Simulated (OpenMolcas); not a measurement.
## S³⁺: multiconfigurational calculation

- system: S³⁺.
- method: state-averaged SS-RASPT2, IPEA shift 0.25, sigma2 shift 0.3 hartree, closed shells 2s 2p correlated, active space 3 electrons in the shells 3s 3p 3d; RAS3 3d with at most 2 electrons, basis ANO-RCC, DKH2 scalar Hamiltonian, spin-orbit coupling by RASSI with atomic mean-field integrals (OpenMolcas)

### Summary

```tsv
quantity	value
outcome	converged
lowest level	3s² 3p ²P°₁/₂
first excited level	3s² 3p ²P°₃/₂, 846 cm⁻¹ (measured: 951)
energy of the lowest spin-free term	−396.39551 hartree
energy of the lowest spin-orbit level	−396.39808 hartree
CASPT2 correlation energy	−0.1693 hartree
largest spread among components of a term	6.0 cm⁻¹
lowest reference weight	0.984
hardware	1 CPU thread, shared host
wall time	33 s
```

### Notes

The run is of multi-state type; this report uses its single-state energies. Caveats: extra active shells serve correlation only, their own levels not computed; only configurations of the active space are included.

### Input
```
&GATEWAY
Coord
1

S 0.0 0.0 0.0
Basis=ANO-RCC
Group=XYZ
NoMove
AngMom=0.0 0.0 0.0
AMFI
&SEWARD
&RASSCF
FileOrb=start.orb
Symmetry=2
Spin=4
nActEl=3 0 0
Inactive=2 3
Ras2=1 3
CIRoot=1 1 1
SDav=1
CIMx=300
Iter=120 100
PrWF=0.3
OrbListing=Nothing
MaxOrb=0
Atom
>>> COPY $Project.JobIph JOBPRE
&RASSCF
FileOrb=start.orb
Symmetry=2
Spin=4
nActEl=3 0 2
Inactive=2 3
Ras2=1 3
Ras3=5 0
CIRoot=1 1 1
SDav=46
CIMx=300
Iter=120 100
PrWF=0.3
OrbListing=Nothing
MaxOrb=0
Thrs=2.0e-7 1.0e-1 5.0e-4
Atom
>>> COPY $Project.JobIph JOB001
&RASSCF
FileOrb=start.orb
Symmetry=2
Spin=2
nActEl=3 0 2
Inactive=2 3
Ras2=1 3
Ras3=5 0
CIRoot=11 11 1
SDav=116
CIMx=300
Iter=120 100
PrWF=0.3
OrbListing=Nothing
MaxOrb=0
Thrs=2.0e-7 1.0e-1 5.0e-4
Atom
>>> COPY $Project.JobIph JOB002
&RASSCF
FileOrb=start.orb
Symmetry=1
Spin=4
nActEl=3 0 2
Inactive=2 3
Ras2=1 3
Ras3=5 0
CIRoot=3 3 1
SDav=28
CIMx=300
Iter=120 100
PrWF=0.3
OrbListing=Nothing
MaxOrb=0
Thrs=2.0e-7 1.0e-1 5.0e-4
Atom
>>> COPY $Project.JobIph JOB003
&RASSCF
FileOrb=start.orb
Symmetry=1
Spin=2
nActEl=3 0 2
Inactive=2 3
Ras2=1 3
Ras3=5 0
CIRoot=9 9 1
SDav=84
CIMx=300
Iter=120 100
PrWF=0.3
OrbListing=Nothing
MaxOrb=0
Thrs=2.0e-7 1.0e-1 5.0e-4
Atom
>>> COPY $Project.JobIph JOB004
&RASSI
NrOfJobIphs=4 1 11 3 9
1
1 2 3 4 5 6 7 8 9 10 11
1 2 3
1 2 3 4 5 6 7 8 9
IphNames
JOB001
JOB002
JOB003
JOB004
EJob
SpinOrbit
DIPRint=1.0
SOCoupling=1000.0
Subsets=2
MEES
Property=10
'ANGMOM' 1 'ANGMOM' 2 'ANGMOM' 3 'MLTPL  1' 1 'MLTPL  1' 2 'MLTPL  1' 3
'AMFI' 1 'AMFI' 2 'AMFI' 3 'MLTPL  2' 6
SOProperty=3
'ANGMOM' 1 'ANGMOM' 2 'ANGMOM' 3
>>> COPY JOB001 $Project.JobIph
&CASPT2
Multistate=1 1
Frozen=1 0
IPEA=0.25
Sig2=0.3
MaxIter=60
WThr=0.0 0.3 0.05
PrWF=0.5
NoMix
>>> COPY JOB002 $Project.JobIph
&CASPT2
Multistate=11 1 2 3 4 5 6 7 8 9 10 11
Frozen=1 0
IPEA=0.25
Sig2=0.3
MaxIter=60
WThr=0.0 0.3 0.05
PrWF=0.5
NoMix
>>> COPY JOB003 $Project.JobIph
&CASPT2
Multistate=3 1 2 3
Frozen=1 0
IPEA=0.25
Sig2=0.3
MaxIter=60
WThr=0.0 0.3 0.05
PrWF=0.5
NoMix
>>> COPY JOB004 $Project.JobIph
&CASPT2
Multistate=9 1 2 3 4 5 6 7 8 9
Frozen=1 0
IPEA=0.25
Sig2=0.3
MaxIter=60
WThr=0.0 0.3 0.05
PrWF=0.5
NoMix
```

The file start.orb holds starting orbitals from an earlier step. A driver script formed the levels outside the program, from RASSI's spin-orbit matrix and the CASPT2 energies (for multi-state variants, the effective Hamiltonian), averaged over the components of each term or state. The log and the time are those of the CASPT2 step.

### Log (extracts)
```
--- CASPT2 ---
Orbital specifications:
      -----------------------

      Symmetry species                           1   2
                                                ag  au
      Frozen orbitals                            1   0
      Inactive orbitals                          1   3
      Active orbitals                            6   3
      Secondary orbitals                        43  43
      Deleted orbitals                           0   0
      Number of basis functions                 51  49
Type of calculation                        SS-CASPT2
      Fock operator                              state-specific
      IPEA shift                                 0.25
      Real shift                                 0.00
      Imaginary shift                            0.00
      Sigma^2 regularizer                        0.30
      The input orbitals will be transformed to quasi-canonical
Reference energy:        -395.3398306029
      E2 (Non-variational):      -0.1618943720
      Shift correction:          -0.0000000088
      E2 (Variational):          -0.1618943808
      Total energy:            -395.5017249837
      Residual norm:              0.0000008423
      Reference weight:           0.99194
      Contributions to the CASPT2 correlation energy
      Active & Virtual Only:         -0.0047543331
      One Inactive Excited:          -0.0330046467
      Two Inactive Excited:          -0.1241353922
::    CASPT2 Root  1     Total energy:   -395.50172498
--- CASPT2 ---
Orbital specifications:
      -----------------------

      Symmetry species                           1   2
                                                ag  au
      Frozen orbitals                            1   0
      Inactive orbitals                          1   3
      Active orbitals                            6   3
      Secondary orbitals                        43  43
      Deleted orbitals                           0   0
      Number of basis functions                 51  49
Type of calculation                        MS-CASPT2
      Fock operator                              state-specific
      IPEA shift                                 0.25
      Real shift                                 0.00
      Imaginary shift                            0.00
      Sigma^2 regularizer                        0.30
      The input orbitals will be transformed to quasi-canonical
Reference energy:        -396.2261897349
      E2 (Non-variational):      -0.1692982776
      Shift correction:          -0.0000000013
      E2 (Variational):          -0.1692982789
      Total energy:            -396.3954880138
      Residual norm:              0.0000000491
      Reference weight:           0.99022
      Contributions to the CASPT2 correlation energy
      Active & Virtual Only:         -0.0120162331
      One Inactive Excited:          -0.0317981073
      Two Inactive Excited:          -0.1254839372
Reference energy:        -396.2261897349
      E2 (Non-variational):      -0.1693251923
      Shift correction:          -0.0000000016
      E2 (Variational):          -0.1693251939
      Total energy:            -396.3955149288
      Residual norm:              0.0000000498
      Reference weight:           0.99021
      Contributions to the CASPT2 correlation energy
      Active & Virtual Only:         -0.0120431150
      One Inactive Excited:          -0.0317981401
      Two Inactive Excited:          -0.1254839372
::    CASPT2 Root  1     Total energy:   -396.39548801
::    CASPT2 Root  2     Total energy:   -396.39551493
::    CASPT2 Root  3     Total energy:   -396.39551528
::    CASPT2 Root  4     Total energy:   -395.55277548
::    CASPT2 Root  5     Total energy:   -395.55277548
::    CASPT2 Root  6     Total energy:   -395.55278830
::    CASPT2 Root  7     Total energy:   -395.55277501
::    CASPT2 Root  8     Total energy:   -395.55277543
::    CASPT2 Root  9     Total energy:   -395.43093459
::    CASPT2 Root 10     Total energy:   -395.43091812
::    CASPT2 Root 11     Total energy:   -395.43093573
::    MS-CASPT2 Root  1     Total energy:   -396.39572488
::    MS-CASPT2 Root  2     Total energy:   -396.39572441
::    MS-CASPT2 Root  3     Total energy:   -396.39569745
::    MS-CASPT2 Root  4     Total energy:   -395.55281613
::    MS-CASPT2 Root  5     Total energy:   -395.55277573
::    MS-CASPT2 Root  6     Total energy:   -395.55277523
::    MS-CASPT2 Root  7     Total energy:   -395.55277408
::    MS-CASPT2 Root  8     Total energy:   -395.55274853
::    MS-CASPT2 Root  9     Total energy:   -395.43072618
::    MS-CASPT2 Root 10     Total energy:   -395.43072510
::    MS-CASPT2 Root 11     Total energy:   -395.43070864
--- CASPT2 ---
Orbital specifications:
      -----------------------

      Symmetry species                           1   2
                                                ag  au
      Frozen orbitals                            1   0
      Inactive orbitals                          1   3
      Active orbitals                            6   3
      Secondary orbitals                        43  43
      Deleted orbitals                           0   0
      Number of basis functions                 51  49
Type of calculation                        MS-CASPT2
      Fock operator                              state-specific
      IPEA shift                                 0.25
      Real shift                                 0.00
      Imaginary shift                            0.00
      Sigma^2 regularizer                        0.30
      The input orbitals will be transformed to quasi-canonical
Reference energy:        -395.9159798000
      E2 (Non-variational):      -0.1564898566
      Shift correction:           0.0000000070
      E2 (Variational):          -0.1564898496
      Total energy:            -396.0724696496
      Residual norm:              0.0000006131
      Reference weight:           0.99255
      Contributions to the CASPT2 correlation energy
      Active & Virtual Only:         -0.0043107037
      One Inactive Excited:          -0.0275036094
      Two Inactive Excited:          -0.1246755435
Reference energy:        -395.9159798000
      E2 (Non-variational):      -0.1564898956
      Shift correction:           0.0000000070
      E2 (Variational):          -0.1564898886
      Total energy:            -396.0724696886
      Residual norm:              0.0000006131
      Reference weight:           0.99255
      Contributions to the CASPT2 correlation energy
      Active & Virtual Only:         -0.0043107030
      One Inactive Excited:          -0.0275036490
      Two Inactive Excited:          -0.1246755435
::    CASPT2 Root  1     Total energy:   -396.07246965
::    CASPT2 Root  2     Total energy:   -396.07246969
::    CASPT2 Root  3     Total energy:   -396.07246961
::    MS-CASPT2 Root  1     Total energy:   -396.07246969
::    MS-CASPT2 Root  2     Total energy:   -396.07246965
::    MS-CASPT2 Root  3     Total energy:   -396.07246961
--- CASPT2 ---
Orbital specifications:
      -----------------------

      Symmetry species                           1   2
                                                ag  au
      Frozen orbitals                            1   0
      Inactive orbitals                          1   3
      Active orbitals                            6   3
      Secondary orbitals                        43  43
      Deleted orbitals                           0   0
      Number of basis functions                 51  49
Type of calculation                        MS-CASPT2
      Fock operator                              state-specific
      IPEA shift                                 0.25
      Real shift                                 0.00
      Imaginary shift                            0.00
      Sigma^2 regularizer                        0.30
      The input orbitals will be transformed to quasi-canonical
Reference energy:        -395.7997131272
      E2 (Non-variational):      -0.1690046675
      Shift correction:          -0.0000449122
      E2 (Variational):          -0.1690495797
      Total energy:            -395.9687627069
      Residual norm:              0.0000002885
      Reference weight:           0.98723
      Contributions to the CASPT2 correlation energy
      Active & Virtual Only:         -0.0145689012
      One Inactive Excited:          -0.0287403881
      Two Inactive Excited:          -0.1256953783
Reference energy:        -395.7997131272
      E2 (Non-variational):      -0.1690048686
      Shift correction:          -0.0000444542
      E2 (Variational):          -0.1690493228
      Total energy:            -395.9687624500
      Residual norm:              0.0000002902
      Reference weight:           0.98724
      Contributions to the CASPT2 correlation energy
      Active & Virtual Only:         -0.0145660399
      One Inactive Excited:          -0.0287434178
      Two Inactive Excited:          -0.1256954109
::    CASPT2 Root  1     Total energy:   -395.96876271
::    CASPT2 Root  2     Total energy:   -395.96876245
::    CASPT2 Root  3     Total energy:   -395.96876290
::    CASPT2 Root  4     Total energy:   -395.96876174
::    CASPT2 Root  5     Total energy:   -395.96876209
::    CASPT2 Root  6     Total energy:   -395.83414614
::    CASPT2 Root  7     Total energy:   -395.78522570
::    CASPT2 Root  8     Total energy:   -395.78522528
::    CASPT2 Root  9     Total energy:   -395.78522498
::    MS-CASPT2 Root  1     Total energy:   -395.96878982
::    MS-CASPT2 Root  2     Total energy:   -395.96877785
::    MS-CASPT2 Root  3     Total energy:   -395.96876778
::    MS-CASPT2 Root  4     Total energy:   -395.96874265
::    MS-CASPT2 Root  5     Total energy:   -395.96873424
::    MS-CASPT2 Root  6     Total energy:   -395.83414569
::    MS-CASPT2 Root  7     Total energy:   -395.78522570
::    MS-CASPT2 Root  8     Total energy:   -395.78522528
::    MS-CASPT2 Root  9     Total energy:   -395.78522498
```

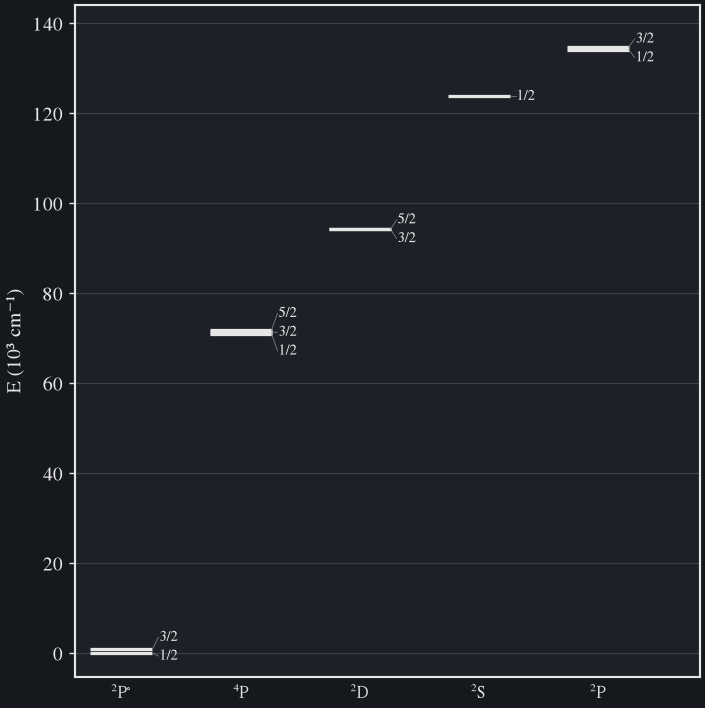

**Figure 1.** Level diagram of S³⁺. The lowest level is 3s² 3p ²P°₁/₂. The first excited level, 3s² 3p ²P°₃/₂, lies at 846 cm⁻¹. Among those computed, the lowest level of opposite parity, 3s 3p² ⁴P₁/₂, is at 71,000 cm⁻¹. The leading LS term holds 100 % of a level on average. The ground level has g = 0.666. Spin-orbit coupling puts the ground level 564 cm⁻¹ below the lowest spin-free term.

```
Configuration   Level  E (cm⁻¹)  Landé g
       3s² 3p  ²P°₁/₂         0    0.666
       3s² 3p  ²P°₃/₂       846    1.334
       3s 3p²   ⁴P₁/₂    70,960    2.670
       3s 3p²   ⁴P₃/₂    71,260    1.735
       3s 3p²   ⁴P₅/₂    71,750    1.601
       3s 3p²   ²D₃/₂    94,210    0.800
       3s 3p²   ²D₅/₂    94,240    1.201
       3s 3p²   ²S₁/₂   123,800    2.000
       3s 3p²   ²P₁/₂   134,100    0.668
       3s 3p²   ²P₃/₂   134,700    1.334
```
